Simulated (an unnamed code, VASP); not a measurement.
## CaSb3 in two plane-wave programs

Aim: how closely do two programs agree when they are given the same cell, functional and k mesh?

Method: plane waves, with VASP 6.6.1 beside it; single point at LDA, in the unnamed code.

**1. Starting point**

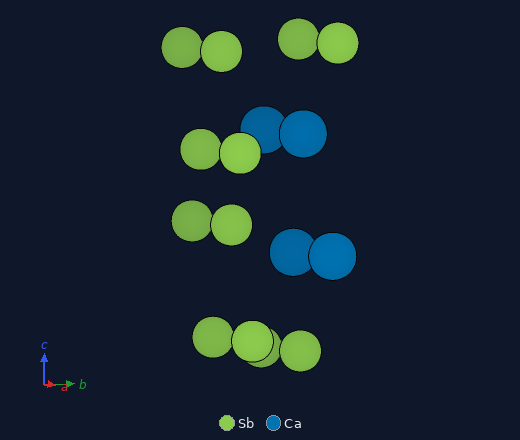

The starting structure, seen from the side, with the c axis up (antimony green, calcium blue). 2×1×1 cells are drawn.

The cell holds 8 atoms: 6 Sb and 2 Ca. Cell: a = 4.271 Å, b = 4.697 Å, c = 24.111 Å, α = 90.0°, β = 90.0°, γ = 90.0°. It derives from CaSb2. The (0 0 1) slab of CaSb2, cut from the database cell (so at first; earlier steps may have moved the atoms). Vacuum lies along c.

**2. The unnamed code: single point, LDA**

The unnamed code runs on its default PAW (the set named soft_2) files.

With cell and atoms fixed, the geometry can't cause a difference; cores, projectors, grids and the points listed under the comparison can.

The input, input.yaml:

```yaml
crystal:
  lattice:
    - [4.27080391, 0.0, 0.0]
    - [0.0, 4.6967320623, 0.0]
    - [0.0, 0.0, 24.1108347405]
  atoms:
    - { symbol: Sb, position: [0.25, 0.77595605, 0.31106347] }
    - { symbol: Sb, position: [0.75, 0.35991203, 0.32522855] }
    - { symbol: Sb, position: [0.25, 0.35245095, 0.45745646] }
    - { symbol: Sb, position: [0.75, 0.2849793803, 0.5428101708] }
    - { symbol: Sb, position: [0.25, 0.2905466049, 0.6583162097] }
    - { symbol: Sb, position: [0.75, 0.8848009314, 0.6695426333] }
    - { symbol: Ca, position: [0.75, 0.85288068, 0.42281479] }
    - { symbol: Ca, position: [0.25, 0.7933102918, 0.5622519895] }
hamiltonian:
  xc: lda
  pseudopotentials: { kind: paw }
kpoints:
  mp_grid: { grid: [4, 3, 1] }
scf:
  occupations: { method: gaussian, width: 0.05 }
  n_extra_bands: 6
efield:
  axis: 3
  dipole_correction: true
  ramp_width: 0.04
output:
  forces: true
  eigenvalues: true
  write_density: true
  write_potential: true
  elf: true
  volumetric_format: npy
```

Command:

```sh
> dft run input.yaml --threads 4 --pin off --max-ram 9216MiB --backend cpu --events-out ev --progress --plain --runs-dir out
```

Numbers of over 12 decimals in the logs are rounded to 6 here.

What it wrote:

```text
scf.n_extra_bands = 6 over 55 filled bands (N_el = 110.0): the run solves 61 bands
Engine: dft, aarch64-unknown-linux-gnu
Pseudopotentials: kind: paw
Pseudopotential: Sb, paw, valence charge 15, recommended cutoff 420 eV (normal), Sb.paw
Pseudopotential: Ca, paw, valence charge 10, recommended cutoff 420 eV (normal), Ca.paw
Functional definition: SPW92
  exchange = slater_x
  correlation = pw_c
Crystal: 8 atoms, lattice volume = 483.635 Å³
Basis set: ecut = 420 eV, 9465 PW (Γ)
Bands: 61, of which v1, the nominal top of the filled ones, is band 55 counted from 1 (54 counted from 0)
Symmetry: 2 space group operations
Space group: Pm (ITA 6), of the structure as read, at distance tolerance 7.8e-5 Å
k-points: 6 of 12 (time reversal used)
Non-local potential: Sb, projectors of the file, l = 0: 2, l = 1: 2, l = 2: 2, l = 3: 2
Non-local potential: Ca, projectors of the file, l = 0: 3, l = 1: 2, l = 2: 2
PAW form: soft (Blöchl's): semilocal exchange-correlation on the pseudo side does not see the compensation charge
PAW frozen core: Sb, regenerated for the run's functional, and the local potential with it (the file was generated under x = pbe(κ = 0.804, μ = 0.219515), c = pbe(β = 0.066725))
PAW frozen core: Ca, regenerated for the run's functional, and the local potential with it (the file was generated under x = pbe(κ = 0.804, μ = 0.219515), c = pbe(β = 0.066725))
PAW one-centre angular grid: Sb, 590 points (default); XC on 64 Gauss nodes
PAW one-centre angular grid: Ca, 110 points (default); XC on 64 Gauss nodes
Initial density: superposition of atomic densities (neutral atoms: chi_scale 0, normalization atom), corrected by the library's trained network
Initial wavefunctions: pseudopotential atomic-orbital guess
Functional: x = slater, c = lda
SCF iter   1: F=—  HF=-41562.767904 eV  |F-HF|=—  |Δ(HF+E_count)|=         —  Δρ=4.80e-3  dr2=9.62e-2  ethr=1.77e-3  p=0.017 e·Å  D=6.21e-3 V/Å  ΔV_dip=-0.15 eV  dr2_dipole=1.47e-2  V_vac-E_F(+/−)=5.01/5.16 eV  ⟨swp⟩=13.3  Hψ=1923  notcnv=0  defer=1
efield: sawtooth ramp at fractional position 0.9703 (placed from the atoms, in the widest stretch of the axis that holds none; the zero of the levels goes with the place), width 0.0400; the density the first Hamiltonian is built on has a dipole p = 0.017 e·Å; the dipole correction subtracts the counter field D = 6.21e-3 V/Å, which shifts the + side's vacuum level by -0.15 eV against the − side's; the planar-averaged density in the ramp window peaks in size at 8.5e-6 e/Å³
preconditioner: auto → LDOS  [insulator: Δε(μ)=0.073 eV  Ē_g=6.160 eV  σ=0.050 eV  W_gap=0.69  n_scr=84 (ndim 8)  ℏωp=9.8 eV  f_vac=0.489  D(μ)=5.14/eV (n_scr^D=16)  ε∞_Penn≈3.6  β→1.0]
SCF iter   2: F=—  HF=-41562.755743 eV  |F-HF|=—  |Δ(HF+E_count)|=   1.22e-2  Δρ=1.93e-3  dr2=2.19e-2  ethr=8.74e-5  p=0.014 e·Å  D=5.22e-3 V/Å  ΔV_dip=-0.13 eV  dr2_dipole=1.90e-3  V_vac-E_F(+/−)=5.01/5.14 eV  ⟨swp⟩=3.0  Hψ=800  notcnv=0  defer=7
SCF iter   3: F=—  HF=-41562.749097 eV  |F-HF|=—  |Δ(HF+E_count)|=   6.65e-3  Δρ=6.49e-4  dr2=5.18e-3  ethr=1.99e-5  p=0.013 e·Å  D=5.01e-3 V/Å  ΔV_dip=-0.12 eV  dr2_dipole=5.41e-5  V_vac-E_F(+/−)=5.01/5.13 eV  ⟨swp⟩=2.0  Hψ=700  notcnv=0  defer=7
SCF iter   4: F=—  HF=-41562.748141 eV  |F-HF|=—  |Δ(HF+E_count)|=   9.56e-4  Δρ=1.65e-4  dr2=4.27e-4  ethr=4.71e-6  p=0.013 e·Å  D=4.83e-3 V/Å  ΔV_dip=-0.12 eV  dr2_dipole=7.89e-5  V_vac-E_F(+/−)=5.00/5.11 eV  ⟨swp⟩=2.0  Hψ=633  notcnv=0  defer=7
SCF iter   5: F=—  HF=-41562.748107 eV  |F-HF|=—  |Δ(HF+E_count)|=   3.41e-5  Δρ=5.85e-5  dr2=6.10e-5  ethr=3.89e-7  p=0.013 e·Å  D=4.78e-3 V/Å  ΔV_dip=-0.12 eV  dr2_dipole=6.18e-7  V_vac-E_F(+/−)=5.00/5.11 eV  ⟨swp⟩=2.0  Hψ=635  notcnv=0  defer=7
SCF iter   6: F=—  HF=-41562.748254 eV  |F-HF|=—  |Δ(HF+E_count)|=   1.47e-4  Δρ=1.97e-5  dr2=1.07e-5  ethr=5.55e-8  p=0.013 e·Å  D=4.82e-3 V/Å  ΔV_dip=-0.12 eV  dr2_dipole=6.98e-8  V_vac-E_F(+/−)=4.99/5.11 eV  ⟨swp⟩=2.0  Hψ=639  notcnv=0  defer=7
SCF iter   7: F=—  HF=-41562.748254 eV  |F-HF|=—  |Δ(HF+E_count)|=   7.77e-7  Δρ=8.80e-6  dr2=1.87e-6  ethr=9.74e-9  p=0.013 e·Å  D=4.85e-3 V/Å  ΔV_dip=-0.12 eV  dr2_dipole=6.29e-7  V_vac-E_F(+/−)=4.99/5.11 eV  ⟨swp⟩=2.0  Hψ=392  notcnv=0  defer=7
SCF iter   8: F=—  HF=-41562.748254 eV  |F-HF|=—  |Δ(HF+E_count)|=   1.20e-7  Δρ=3.27e-6  dr2=2.23e-7  ethr=1.70e-9  p=0.013 e·Å  D=4.88e-3 V/Å  ΔV_dip=-0.12 eV  dr2_dipole=4.61e-8  V_vac-E_F(+/−)=4.99/5.11 eV  ⟨swp⟩=2.0  Hψ=629  notcnv=0  defer=7
SCF iter   9: F=-41562.748254 eV  HF=-41562.748254 eV  |F-HF|=3.02e-8  |Δ(HF+E_count)|=   3.74e-9  Δρ=1.17e-6  dr2=2.87e-8  ethr=9.09e-11  p=0.013 e·Å  D=4.89e-3 V/Å  ΔV_dip=-0.12 eV  dr2_dipole=1.27e-8  V_vac-E_F(+/−)=4.99/5.11 eV  ⟨swp⟩=19.5  Hψ=3048  notcnv=0
SCF 1 converged in 9 iterations: F = -41562.748254 eV  dr2 = 2.87e-8
  greatest PAW one-centre occupation: 0.998 electrons in one spin orbital (limit 2), on the Sb atom at site 3 (counted from 0), in its partial waves of l = 2
WARN: The output density's exchange-correlation potential varies sharply where the density is thin. Do not read a vacuum level from v_tot or v_xc, or from such a field of the output density. On a cell that repeats whose density bears no net charge and no dipole along the vacuum's axis use v_es (v_loc + v_h of the components); under efield.dipole_correction with no amplitude use v_es + v_field, which holds any externa [...]
SCF converged after 9 iterations
Free energy (F): -41562.748254 eV
Harris-Foulkes:  -41562.748254 eV  (|F-HF|=3.02e-8)
Internal energy: -41562.741726 eV  (E = F + TS)
E sigma→0 (E₀):  -41562.744990 eV
Entropy (-TS):   -0.006527 eV (-0.816 meV/atom)
Fermi energy:    1.807650 eV
Dipole field:    D = 0.004988 V/Å  (p = 0.013332 e·Å, saw-weighted, corrected)
Work function:   Φ+ = 4.9885 eV   Φ− = 5.1088 eV
Levels:          The Fermi level and band energies are counted from a zero that moves with the ramp; work functions are not
--- Per-component energies (eV) ---
  E_band       = -2100.682422
  E_kinetic    = 1805.319837
  E_local      = -73778.153433  (includes V_loc(G=0)·N_el)
  E_nonlocal   = 2331.496549
  E_hartree    = 35783.908556
  E_xc         = -1097.465951
  E_vxc        = -923.736020  (∫ρ·V_xc dr)
  E_paw        = -28191.821604  (= ΣΔE_a)
  E_vpaw       = -3103.367019  (= ΣTr[D̂ρ^β])
  E_aug_tail   = -0.000023  (compensation charges beyond the density's cutoff)
  E_efield     = 0.000033  (sawtooth field / dipole correction)
  E_vefield    = -0.046069  (∫n·V_field dr)
  E_ewald      = 21580.055037
  E_core_change = 3.919273  (= ΣΔE_core)
  E_smearing   = -0.006527  (= −TS)
  E_closure    = 0.000000  (closes the sum)
  Σ components = -41562.748254   (vs F -41562.748254, Δ=0.00e0)
--- Forces (eV/Å), atoms counted from 1 ---
  atom   1  Sb     0.00000000    -0.35867599     0.34785803
  atom   2  Sb     0.00000000     0.41248779     0.04862430
  atom   3  Sb     0.00000000    -0.11267029    -0.28647573
  atom   4  Sb     0.00000000     0.01451513    -0.02653650
  atom   5  Sb     0.00000000    -0.05283248     0.00325466
  atom   6  Sb     0.00000000     0.03868198    -0.01743639
  atom   7  Ca     0.00000000     0.06530653    -0.09061561
  atom   8  Ca     0.00000000    -0.00681094     0.02120724
  max |Σ_I F_I| component: 1.20e-4 eV/Å
--- Band table (eV; the first three rows and the last of 6) ---
  k-point 0: bands = [... 51 lower, -0.0105, 0.9260, 1.4680, 1.8388, 2.4359, 3.2100, 3.2760, 3.5616, ... 2 higher]
  k-point 1: bands = [... 51 lower, 0.5597, 1.1258, 1.6613, 1.7753, 2.3547, 2.3572, 2.6620, 3.4884, ... 2 higher]
  k-point 2: bands = [... 51 lower, 0.1400, 0.4415, 1.2665, 1.8561, 2.0003, 3.0928, 3.2480, 3.5078, ... 2 higher]
  k-point 5: bands = [... 51 lower, -0.4822, 0.6082, 0.6840, 1.2686, 1.2771, 3.6249, 3.7436, 4.4058, ... 2 higher]
```

Wall time 5.7 s (4 threads of Arm Neoverse V2, shared host); peak memory 0.9 GiB; 22 s of CPU time.

In the SCF lines HF is the Harris–Foulkes energy and dr2 the Hartree energy of the density residual, in eV; the loop may stop once dr2 is under the threshold and the program's other checks hold. Hψ counts applications of the Hamiltonian.

**3. VASP: single point, LDA**

The same cell, functional (in two slightly different forms), mesh and smearing now go to VASP, with its own data sets and cutoff.

Lines of VASP's logs that name or quote its potential files are left out.

The input, INCAR:

```
SYSTEM = CaSb3
PREC = Normal
ENCUT = 300
EDIFF = 1E-06
NELM = 120
ISMEAR = 0
SIGMA = 0.05
LREAL = .FALSE.
ALGO = Fast
GGA = CA
NBANDS = 43
LORBIT = 11
LWAVE = .FALSE.
LCHARG = .TRUE.
IDIPOL = 3
LDIPOL = .TRUE.
DIPOL = 0.5 0.5 0.494
LVHAR = .TRUE.
LVACPOTAV = .TRUE.
LELF = .TRUE.
NEDOS = 1500
```

The input, POSCAR:

```
CaSb3
1.0
    4.2708039100      0.0000000000      0.0000000000
    0.0000000000      4.6967320623      0.0000000000
    0.0000000000      0.0000000000     24.1108347405
Sb Ca
6 2
Direct
    0.2500000000      0.7759560500      0.3110634700
    0.7500000000      0.3599120300      0.3252285500
    0.2500000000      0.3524509500      0.4574564600
    0.7500000000      0.2849793803      0.5428101708
    0.2500000000      0.2905466049      0.6583162097
    0.7500000000      0.8848009314      0.6695426333
    0.7500000000      0.8528806800      0.4228147900
    0.2500000000      0.7933102918      0.5622519895
```

The input, KPOINTS:

```
Automatic mesh
0
Gamma
4 3 1
0 0 0
```

Potentials, in the order of the species: Sb and Ca_pv (LDA family, release 64).

Command:

```sh
> mpirun -np 2 vasp_std
```

What it wrote:

```text
[banner, memory and clock lines left out]
running    2 mpi-ranks, on    1 nodes
 distrk:  each k-point on    2 cores,    1 groups
 distr:  one band on    1 cores,    2 groups

 POSCAR found type information on POSCAR SbCa
 POSCAR found :  2 types and       8 ions
 LDA part: xc-table for (Slater(with rela. corr.)+CA(PZ))
 , standard interpolation
|                                                                             |
|           W    W    AA    RRRRR   N    N  II  N    N   GGGG   !!!           |
|           W    W   A  A   R    R  NN   N  II  NN   N  G    G  !!!           |
|           W    W  A    A  R    R  N N  N  II  N N  N  G       !!!           |
|           W WW W  AAAAAA  RRRRR   N  N N  II  N  N N  G  GGG   !            |
|           WW  WW  A    A  R   R   N   NN  II  N   NN  G    G                |
|           W    W  A    A  R    R  N    N  II  N    N   GGGG   !!!           |
|                                                                             |
|     The number of bands has been changed from the values supplied in        |
|     The orbitals not found in the WAVECAR file will be initialized with     |
|     random numbers, which is usually adequate. For correlated               |
|     calculations, however, you should redo the groundstate calculation.     |
|     I found NBANDS = 43. Now, NBANDS = 44.                                  |
|                                                                             |

 POSCAR, INCAR and KPOINTS ok, starting setup
 FFT: planning ... GRIDC
 FFT: planning ... GRID_SOFT
 FFT: planning ... GRID
 WAVECAR not read
 entering main loop
       N       E                     dE             d eps       ncg     rms          rms(c)
DAV:   1     0.359200740775E+03    0.35920E+03   -0.10736E+04   688   0.704E+02
DAV:   2     0.286779001202E+02   -0.33052E+03   -0.31312E+03   540   0.281E+02
DAV:   3    -0.311528027517E+02   -0.59831E+02   -0.57858E+02   744   0.970E+01
DAV:   4    -0.360126819752E+02   -0.48599E+01   -0.48325E+01   752   0.326E+01
DAV:   5    -0.363007682999E+02   -0.28809E+00   -0.28803E+00   832   0.793E+00    0.597E+00
RMM:   6    -0.360419686818E+02    0.25880E+00   -0.37185E-01   941   0.302E+00    0.343E+00
RMM:   7    -0.373743806252E+02   -0.13324E+01   -0.25574E-01   962   0.171E+00    0.320E+00
RMM:   8    -0.360098531877E+02    0.13645E+01   -0.13283E-01   993   0.137E+00    0.871E-01
RMM:   9    -0.359724895225E+02    0.37364E-01   -0.16652E-02   971   0.645E-01    0.258E-01
RMM:  10    -0.359693630215E+02    0.31265E-02   -0.39930E-03   996   0.293E-01    0.148E-01
RMM:  11    -0.359691554502E+02    0.20757E-03   -0.18333E-03  1008   0.171E-01    0.643E-02
RMM:  12    -0.359694577160E+02   -0.30227E-03   -0.60937E-04   996   0.971E-02    0.251E-02
RMM:  13    -0.359696251117E+02   -0.16740E-03   -0.16425E-04  1017   0.518E-02    0.152E-02
RMM:  14    -0.359699376729E+02   -0.31256E-03   -0.89585E-05   907   0.305E-02    0.105E-02
RMM:  15    -0.359700255400E+02   -0.87867E-04   -0.40796E-05   940   0.197E-02    0.503E-03
RMM:  16    -0.359701225266E+02   -0.96987E-04   -0.22246E-05   851   0.139E-02    0.281E-03
RMM:  17    -0.359701461147E+02   -0.23588E-04   -0.98591E-06   822   0.887E-03    0.167E-03
RMM:  18    -0.359701725106E+02   -0.26396E-04   -0.43263E-06   725   0.772E-03    0.119E-03
RMM:  19    -0.359701882646E+02   -0.15754E-04   -0.22098E-06   699   0.676E-03    0.121E-03
RMM:  20    -0.359702021845E+02   -0.13920E-04   -0.12403E-06   664   0.623E-03    0.577E-04
RMM:  21    -0.359702092838E+02   -0.70993E-05   -0.11012E-06   646   0.643E-03    0.297E-04
RMM:  22    -0.359702154399E+02   -0.61561E-05   -0.12080E-06   610   0.641E-03    0.170E-04
RMM:  23    -0.359702172890E+02   -0.18491E-05   -0.65135E-07   537   0.427E-03    0.130E-04
RMM:  24    -0.359702174992E+02   -0.21026E-06   -0.54363E-07   493   0.427E-03
|                                                                             |
|           W    W    AA    RRRRR   N    N  II  N    N   GGGG   !!!           |
|           W    W   A  A   R    R  NN   N  II  NN   N  G    G  !!!           |
|           W    W  A    A  R    R  N N  N  II  N N  N  G       !!!           |
|           W WW W  AAAAAA  RRRRR   N  N N  II  N  N N  G  GGG   !            |
|           WW  WW  A    A  R   R   N   NN  II  N   NN  G    G                |
|           W    W  A    A  R    R  N    N  II  N    N   GGGG   !!!           |
|                                                                             |
|     Did not find any points to average over, which means that no vacuum     |
|     field-free region was found. Please increase the size of  your cell     |
|     in the dimension of the dipole correction to obtain accurate            |
|     workfunction values.                                                    |
|                                                                             |

   1 F= -.35970217E+02 E0= -.35966873E+02  d E =-.668894E-02
```

[end of part 1 of 2]

[Lines on the potential files, build, host, timing and source positions are cut from VASP's logs without a mark.]

[Logs are printed without paths, hosts, clocks, repeated set-up lines and the standing remarks that a program may print on its own settings, such as how far it seeks lower states.]

[Hosts, paths, dates, database ids (printed as entryN), source tags and the programs' standing remarks are cut or masked in the printed files.]
